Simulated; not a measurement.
# F vacancy in KF: how the atoms around it move

An F vacancy in KF, a crystal with space group Fm3̄m: neutral, in a supercell of 53 atoms whose total spin moment was set to 1 μB. The atoms were relaxed with PBEsol.

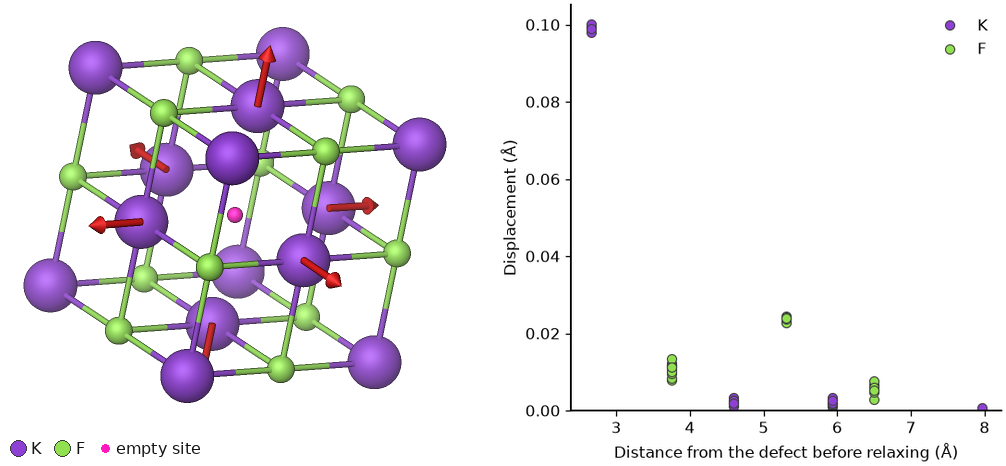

Left: the surroundings of the defect before relaxing, with arrows 15 times as long as the displacements. Right: how far each atom moves.

The nearest neighbours of the empty site are six K. Their distance from it grows from 2.65 to 2.75 Å on average. The largest displacement is 0.10 Å; beyond 5.6 Å, half the shortest distance between a defect and its periodic image, no atom moves by more than 0.01 Å.

Cost of the run (relaxation of atoms, PBEsol, spin-polarised, K27F26, 53 atoms, k-mesh 1×1×1, cutoff 420 eV): 1.9 min of wall time on 4 threads of Intel Xeon Platinum 8259CL at 2.50GHz (Skylake/Cascade Lake), shared host.
